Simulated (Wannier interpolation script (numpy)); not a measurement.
# Spin Hall conductivity of CaCd by two programs

CaCd, cubic, space group Pm3̄m (No. 221), a = 3.809 Å. The same cell went through two programs with PBE and spin–orbit coupling: the unnamed code with soft PAW potentials and a cutoff of 420 eV, Quantum ESPRESSO with norm-conserving potentials and 1184 eV. Both sets of Wannier functions (4 × 4 × 4 k-points) were summed by one script, so the plot compares the states and their Wannier functions, not the sum. Here σ^z_xy means spin along z carried along x by a field along y, in units of (ħ/e) S/cm; papers that use ħ/2e print twice the number.

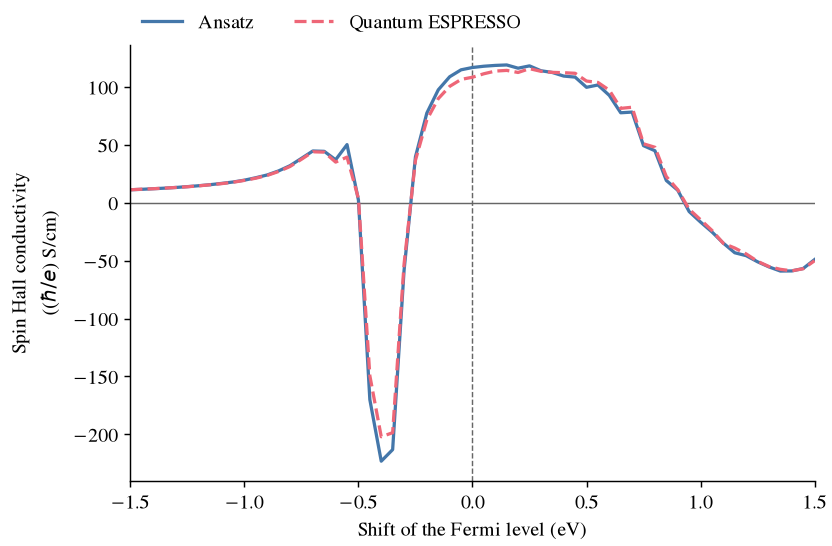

At the Fermi level the spin Hall conductivity σ^z_xy is 117 with the unnamed code and 108 (ħ/e) S/cm with Quantum ESPRESSO. Over the range shown the curves lie at most 21 (ħ/e) S/cm apart, at −0.40 eV, or 9 % of the largest value. This is the intrinsic part alone; skew scattering and side jump are left out. The structure is taken as given: this run doesn't tell whether it is the form that the compound takes at room conditions.

Unless a measurement is named, the values are calculated.

Measured cost of this study's runs, whether or not they are used above (PBE, spin-orbit, CaCd, 2 atoms), on shared hosts:

| program | run | k-mesh | cutoff | hardware | wall time |
| --- | --- | --- | --- | --- | --- |
| Wannier interpolation script | sums over meshes up to 84×84×84 | 4×4×4 | 420 eV | 4 threads of Arm Neoverse V2 | 33 s |
| Quantum ESPRESSO's pw.x | SCF | 6×6×6 | 1183.7 eV | 4 MPI ranks of Arm Neoverse V2 | 47 s |
| Quantum ESPRESSO's pw.x | states at fixed density | 4×4×4 | 1183.7 eV | 4 MPI ranks of Arm Neoverse V2 | 4.4 min |
| Wannier interpolation script | sums over meshes up to 84×84×84 | 4×4×4 | 1183.7 eV | 4 threads of Arm Neoverse V2 | 29 s |

Each time is that of one step. Some steps read the files of earlier runs, which need not all be listed here.
